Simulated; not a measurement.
# O on a Ta(100) slab cut from the Fm-3m phase: an adsorbate along a line and in height

How does the energy of O on a Ta(100) slab cut from the Fm-3m phase (3 atoms of substrate and one adsorbate in a 1 × 1 cell) change over two coordinates at once? A grid of runs gives the map.

Method: DFT PBE, scalar-relativistic, plane waves, PAW.

4 further runs of the same task are left out: 1 that didn't finish, 3 set aside as unsound or not needed. Runs told in other sessions of the task aren't counted.

### 1 The system as given

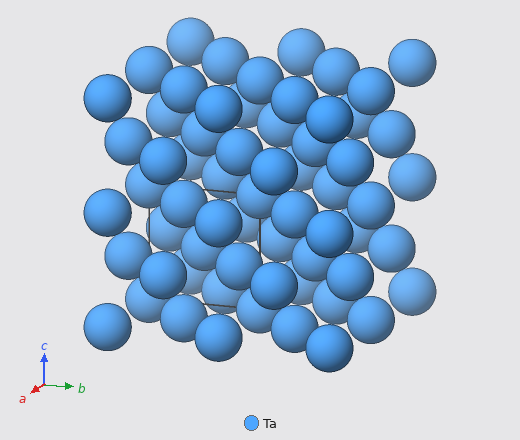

The starting structure, seen slightly off an axis (tantalum blue). 2×2×2 cells are drawn. Atoms on the faces are drawn again on the opposite ones. The cell drawn here is the conventional one.

As a file:

```
Ta
1.0
     0.00000    2.11155    2.11155
     2.11155    0.00000    2.11155
     2.11155    2.11155    0.00000
Ta
1
Direct
  0.00000 0.00000 0.00000
```

It is the result of an earlier relaxation at this level (volume 18.83 Å³/atom; gap on the mesh: none (metal)).

### 2 Plan of the scan

Atoms count from 1 in the order of the input.

O is moved along a line over the surface and along the normal, above a rigid substrate.

First coordinate, position of O4 along the diagonal of the surface cell, from above Ta3: 8 values from 0.00 to 3.70 Å, periodic. Second coordinate, height of O4 above the plane of Ta3: 8 values from 0.61 to 4.11 Å.

Nothing else is relaxed. Points are written as (first, second).

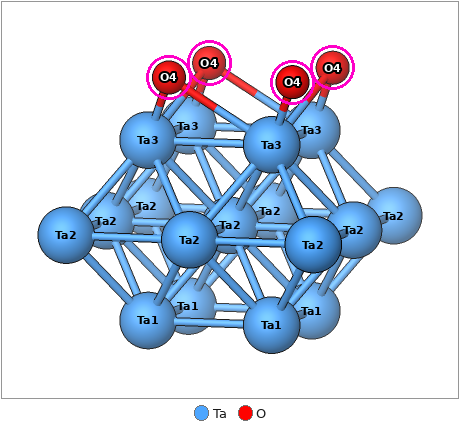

The geometry at (1.06 Å, 1.56 Å). Rings mark the moved atoms.

Below, 6 of the grid's runs; all are launched alike.

### 3 The run at (1.06 Å, 1.56 Å)

A dipole layer in the vacuum cancels the field that periodic copies would set up if the slab's two faces differ.

Input file input.yaml:

```yaml
crystal:
  lattice:
    - [2.9861803522, 0.0, 0.0]
    - [0.0, 2.9861803522, 0.0]
    - [0.0, 0.0, 21.1753827814]
  atoms:
    - { symbol: Ta, position: [0.5, 0.5, 0.1888985924] }
    - { symbol: Ta, position: [0.0, 0.0, 0.2874985452] }
    - { symbol: Ta, position: [0.5, 0.5, 0.3860795748] }
    - { symbol: O, position: [0.75, 0.75, 0.4597500259], spin: 2.0 }
basis:
  ecutwfc: 420
kpoints:
  mp_grid: { grid: [9, 9, 1] }
hamiltonian:
  xc: pbe
  pseudopotentials: { kind: paw, paw: { folder: soft_1 } }
scf:
  occupations: { method: gaussian, width: 0.1 }
output:
  forces: true
  eigenvalues: true
  populations: true
magnetization:
  spin_polarized: true
efield:
  axis: 3
  dipole_correction: true
  ramp_width: 0.04
```

Launch:

```bash
$ dft run input.yaml --threads 1 --pin off --max-ram 3072MiB --backend cpu --events-out ev --progress --plain --runs-dir out
```

The program printed (excerpt; [...] marks lines left out):

```text
Warning: RAYON_NUM_THREADS=1 ignored (pool sized by the plan → 1); use --threads N
[...]
Pseudopotentials: kind: paw
Pseudopotential: Ta, paw, valence charge 13, recommended cutoff 420 eV (normal), <dir>
Pseudopotential: O, paw, valence charge 6, recommended cutoff 420 eV (normal), <dir>
Functional definition: PBE
[...]
Crystal: 4 atoms, lattice volume = 188.827 Å³
Basis set: ecut = 420 eV, 3555 PW (Γ), exchange–correlation on 40×40×288 points (8 copies of the dense FFT grid, shifted against one another)
Bands: 29, of which v1, the nominal top of the filled ones, is band 23 counted from 1 (22 counted from 0)
Symmetry: 2 space group operations
k-points: 25 of 81 (time reversal used)
[...]
Starting moments: Σ|m| = 2 μB on 1 of 4 sites
[...]
SCF iter   1: F=—  HF=-30365.342840 eV  |F-HF|=—  |Δ(HF+E_count)|=         —  Δρ=5.53e-2 (↑3.43e-2 ↓5.53e-2)  dr2=2.34e1  dr2_m=2.70e0  M=0.066 μB ∫|m|=0.333 μB  β_m=0.31  ethr=3.10e-3  p=0.000 e·Å  D=8.30e-7 V/Å  ΔV_dip=-0.00 eV  dr2_dipole=4.92e0  V_vac-E_F(+/−)=6.81/6.81 eV  ⟨swp⟩=7.5  [...]
spin=Collinear: LDOS preconditioning applied to the charge; magnetization (m = ρ↑ − ρ↓) channel mixes plain (no charge-response kernel on spin).
[...]
density mixer auto → msr1: a metal under ldos (density of states about μ 1.66 of a free-electron gas's, 26 screened modes)
[...]
SCF iter  13: F=-30364.565736 eV  HF=-30364.565736 eV  |F-HF|=4.00e-11  |Δ(HF+E_count)|=  3.75e-10  Δρ=8.61e-8 (↑8.61e-8 ↓8.55e-8)  dr2=4.24e-11  dr2_m=7.31e-12  M=0.000 μB ∫|m|=0.000 μB  ethr=1.00e-12  p=-0.158 e·Å  D=-1.51e-1 V/Å  ΔV_dip=3.20 eV  dr2_dipole=3.14e-12  [...]
WARN: the starting moments were not kept: the SCF closed with an absolute magnetisation of 8.1e-6 μB, where they sum to 2 μB in size (1 site). That is at most 0.1 of that sum. Measured as dr2_m measures the in/out step, that magnetisation stands 4.7e-12 eV from none, at or under the [...]
SCF converged after 13 iterations
Magnetization: 0.0000 μB (22.5000 up, 22.5000 down)
Absolute magnetization: 0.0000 μB (∫|ρ↑−ρ↓|, with the PAW one-centre terms)
Spin contamination: 0.0000 ħ² per cell (⟨S²⟩ above its minimum at these occupations)
Per-site moments (μB) at R_I (Å): [(-8.278330966121609e-7, 1.2249186268856105), (2.8314751143666904e-6, 1.2248024142319485), (-6.89868411242905e-7, 0.7770189635336465), (2.025864186094367e-7, 0.7770189635336465)]
Free energy (F): -30364.565736 eV
[...]
E sigma→0 (E₀):  -30364.559597 eV
Entropy (-TS):   -0.012278 eV (-3.069 meV/atom)
Fermi energy:    1.564099 eV
Dipole field:    D = -0.151240 V/Å  (p = -0.157822 e·Å, saw-weighted, corrected)
Work function:   Φ+ = 7.8898 eV   Φ− = 4.6872 eV
Levels:          The Fermi level and band energies are counted from a zero that moves with the ramp; work functions are not
[...]
--- Forces (eV/Å), atoms counted from 1 ---
  atom   1  Ta     0.00229137     0.00229137     0.57805563
  atom   2  Ta    -0.14330911    -0.14330911    -0.90933922
  atom   3  Ta     0.98296639     0.98296639     3.31881728
  atom   4  O     -0.84195133    -0.84195133    -2.98754174
[...]
--- Band table (eV; the first three rows and the last of 50) ---
[...]
--- Löwdin populations: 4 sites ---
  site symbol       q [e]    m [muB]
     0     Ta     12.9666    -0.0000
     1     Ta     12.8256     0.0000
     2     Ta     12.3657    -0.0000
     3      O      6.4465     0.0000
  spilling = 0.008789 (of n_electrons = 45.000000)
```

It took 41 s on 1 thread of Arm Neoverse V1, shared host; peak memory 0.48 GiB.

This gives work function 7.89 eV (top face), 4.69 eV (bottom face); dipole along +c -0.158 e·Å per cell.

### 4 Point (1.06 Å, 2.51 Å)

Edit input.yaml of step 3 so:

```diff
@@ -9,3 +9,3 @@
     - { symbol: Ta, position: [0.5, 0.5, 0.3860795748] }
-    - { symbol: O, position: [0.75, 0.75, 0.4597500259], spin: 2.0 }
+    - { symbol: O, position: [0.75, 0.75, 0.5046134415], spin: 2.0 }
 basis:
```

Launch:

```bash
$ dft run input.yaml --threads 1 --pin off --max-ram 3072MiB --backend cpu --events-out ev --progress --plain --runs-dir out
```

The program printed (excerpt; [...] marks lines left out):

```text
Warning: RAYON_NUM_THREADS=1 ignored (pool sized by the plan → 1); use --threads N
[...]
[... 4 set-up lines as earlier in the session ...]
[...]
Crystal: 4 atoms, lattice volume = 188.827 Å³
Basis set: ecut = 420 eV, 3555 PW (Γ), exchange–correlation on 40×40×288 points (8 copies of the dense FFT grid, shifted against one another)
Bands: 29, of which v1, the nominal top of the filled ones, is band 23 counted from 1 (22 counted from 0)
[... 1 set-up line as earlier in the session ...]
k-points: 25 of 81 (time reversal used)
[...]
Starting moments: Σ|m| = 2 μB on 1 of 4 sites
[...]
Free energy (F): -30360.311053 eV
[...]
E sigma→0 (E₀):  -30360.303948 eV
Entropy (-TS):   -0.014209 eV (-3.552 meV/atom)
Fermi energy:    1.483680 eV
Dipole field:    D = -0.179953 V/Å  (p = -0.187785 e·Å, saw-weighted, corrected)
Work function:   Φ+ = 8.3832 eV   Φ− = 4.5726 eV
Levels:          The Fermi level and band energies are counted from a zero that moves with the ramp; work functions are not
[...]
--- Forces (eV/Å), atoms counted from 1 ---
  atom   1  Ta    -0.00684439    -0.00684439     0.20055108
  atom   2  Ta    -0.11222312    -0.11222312    -0.46897040
  atom   3  Ta     0.53309322     0.53309322     3.22279317
  atom   4  O     -0.41402346    -0.41402346    -2.95434227
[...]
--- Band table (eV; the first three rows and the last of 50) ---
[...]
--- Löwdin populations: 4 sites ---
  site symbol       q [e]    m [muB]
     0     Ta     12.9602    -0.0199
     1     Ta     12.7901    -0.0127
     2     Ta     12.6059    -0.3364
     3      O      6.2818     1.3397
  spilling = 0.008045 (of n_electrons = 45.000000)
```

Run time: 43 s. Hardware: 1 thread of Arm Neoverse V1, shared host; peak memory 0.48 GiB.

From the log: work function 8.38 eV (top face), 4.57 eV (bottom face); dipole along +c -0.188 e·Å per cell.

### 5 Point (1.06 Å, 3.41 Å)

Edit input.yaml of step 4 so:

```diff
@@ -9,3 +9,3 @@
     - { symbol: Ta, position: [0.5, 0.5, 0.3860795748] }
-    - { symbol: O, position: [0.75, 0.75, 0.5046134415], spin: 2.0 }
+    - { symbol: O, position: [0.75, 0.75, 0.5471156248], spin: 2.0 }
 basis:
```

Launch:

```bash
$ dft run input.yaml --threads 1 --pin off --max-ram 3072MiB --backend cpu --events-out ev --progress --plain --runs-dir out
```

The program printed (excerpt; [...] marks lines left out):

```text
[...]
SCF converged after 14 iterations
Magnetization: 1.6508 μB (23.3254 up, 21.6746 down)
Absolute magnetization: 1.9825 μB (∫|ρ↑−ρ↓|, with the PAW one-centre terms)
Spin contamination: 0.2162 ħ² per cell (⟨S²⟩ above its minimum at these occupations)
Per-site moments (μB) at R_I (Å): [(-0.032350709948259455, 1.2249186268856105), (-0.018715517328934554, 1.2248024142319485), (-0.005146386998697862, 1.2248024142319485), (1.7620558016987766, 1.2317993952825)]
Free energy (F): -30358.734775 eV
[...]
E sigma→0 (E₀):  -30358.721884 eV
Entropy (-TS):   -0.025781 eV (-6.445 meV/atom)
Fermi energy:    1.705842 eV
Dipole field:    D = -0.161595 V/Å  (p = -0.168628 e·Å, saw-weighted, corrected)
Work function:   Φ+ = 7.9419 eV   Φ− = 4.5200 eV
Levels:          The Fermi level and band energies are counted from a zero that moves with the ramp; work functions are not
[...]
--- Forces (eV/Å), atoms counted from 1 ---
  atom   1  Ta    -0.00414001    -0.00414001     0.10659507
  atom   2  Ta    -0.02308325    -0.02308325    -0.20345190
  atom   3  Ta     0.07226238     0.07226238     0.92572248
  atom   4  O     -0.04504056    -0.04504056    -0.82888530
[...]
--- Band table (eV; the first three rows and the last of 50) ---
[...]
--- Löwdin populations: 4 sites ---
  site symbol       q [e]    m [muB]
     0     Ta     12.9445    -0.0525
     1     Ta     12.7719    -0.0269
     2     Ta     12.7916    -0.0555
     3      O      6.1436     1.7981
  spilling = 0.007743 (of n_electrons = 45.000000)
```

Wall time 43 s (1 thread of Arm Neoverse V1, shared host); peak memory 0.48 GiB.

This gives work function 7.94 eV (top face), 4.52 eV (bottom face); dipole along +c -0.169 e·Å per cell.

### 6 Point (1.06 Å, 2.04 Å)

Edit input.yaml of step 5 so:

```diff
@@ -9,3 +9,3 @@
     - { symbol: Ta, position: [0.5, 0.5, 0.3860795748] }
-    - { symbol: O, position: [0.75, 0.75, 0.5471156248], spin: 2.0 }
+    - { symbol: O, position: [0.75, 0.75, 0.4824178569], spin: 2.0 }
 basis:
@@ -23,2 +23,6 @@
   populations: true
+  write_density: true
+  write_potential: true
+  elf: true
+  volumetric_format: npy
 magnetization:
```

Launch:

```bash
$ dft run input.yaml --threads 1 --pin off --max-ram 3072MiB --backend cpu --events-out ev --progress --plain --runs-dir out
```

The program printed (excerpt; [...] marks lines left out):

```text
[...]
WARN: The output density's exchange-correlation potential varies sharply where the density is thin. Do not read a vacuum level from v_tot or v_xc, or from such a field of the output density. On a cell that repeats whose density bears no net charge and no dipole along the vacuum's axis use [...]
SCF converged after 13 iterations
Magnetization: 0.2747 μB (22.6373 up, 22.3627 down)
Absolute magnetization: 0.9692 μB (∫|ρ↑−ρ↓|, with the PAW one-centre terms)
Spin contamination: 0.1946 ħ² per cell (⟨S²⟩ above its minimum at these occupations)
Per-site moments (μB) at R_I (Å): [(-0.02414704192885916, 1.2249186268856105), (-0.023748350571136202, 1.2248024142319485), (-0.1190335760833729, 0.9475170018297624), (0.5630255496289943, 0.9475170018297624)]
Free energy (F): -30362.164444 eV
[...]
E sigma→0 (E₀):  -30362.156458 eV
Entropy (-TS):   -0.015973 eV (-3.993 meV/atom)
Fermi energy:    1.228319 eV
Dipole field:    D = -0.201487 V/Å  (p = -0.210256 e·Å, saw-weighted, corrected)
Work function:   Φ+ = 8.8668 eV   Φ− = 4.6003 eV
Levels:          The Fermi level and band energies are counted from a zero that moves with the ramp; work functions are not
[...]
--- Forces (eV/Å), atoms counted from 1 ---
  atom   1  Ta    -0.00731944    -0.00731944     0.44466402
  atom   2  Ta    -0.12805496    -0.12805496    -0.66672942
  atom   3  Ta     1.18512595     1.18512595     5.33628692
  atom   4  O     -1.04975045    -1.04975045    -5.11421063
[...]
--- Band table (eV; the first three rows and the last of 50) ---
[...]
--- Löwdin populations: 4 sites ---
  site symbol       q [e]    m [muB]
     0     Ta     12.9726    -0.0223
     1     Ta     12.8013    -0.0381
     2     Ta     12.4657    -0.2716
     3      O      6.3789     0.6143
  spilling = 0.008478 (of n_electrons = 45.000000)
```

Run time: 44 s. Hardware: 1 thread of Arm Neoverse V1, shared host; peak memory 0.48 GiB.

Read from this run: work function 8.87 eV (top face), 4.60 eV (bottom face); dipole along +c -0.210 e·Å per cell.

Site by site:

| atom | moment in the atom's sphere (μB) | Löwdin electrons |
| --- | --- | --- |
| Ta1 | -0.02 | 12.97 |
| Ta2 | -0.02 | 12.80 |
| Ta3 | -0.12 | 12.47 |
| O4 | 0.56 | 6.38 |

The Löwdin counts miss 0.38 of the 45 electrons, which the atomic orbitals do not span, so they are no charges.

Axes a, b and c in the maps are those of this run's conventional cell (a, b, c = 4.223, 4.223, 21.175 Å).

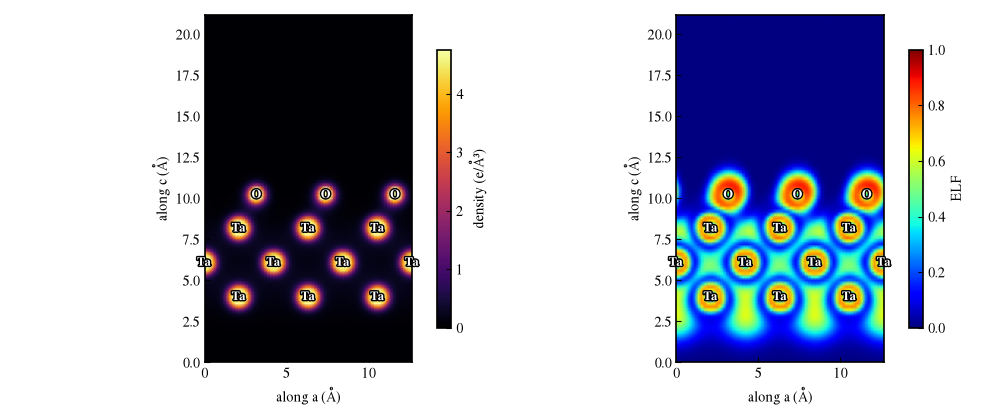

Density (left) and ELF (right) in a lattice plane of the grid's cell (edges 4.22 and 21.18 Å, at 0.000 of the third edge), which holds Ta and O. Only atoms in the plane are labelled; the density scale stops at 4.75 e/Å³. Both are smooth fields of the valence electrons: close to the nuclei they are not physical.

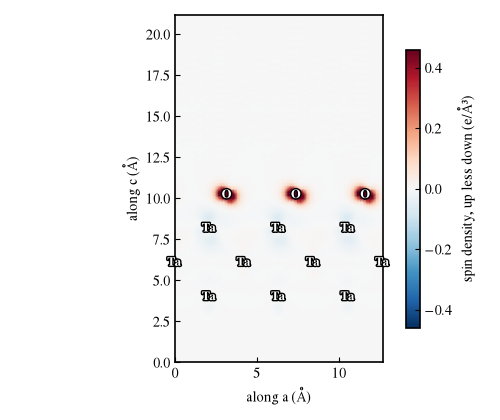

Spin density in a lattice plane of the grid's cell (edges 4.22 and 21.18 Å, at 0.000 of the third edge), which holds Ta and O.

The highest ELF values outside the cores: 0.88 beside O, off the lines to its neighbours, 0.6 Å from O; 0.82 in the shell around O, 0.6 Å from O; 0.73 between the atoms, 1.7 Å from Ta.

(Continued in part 2 of 2.)
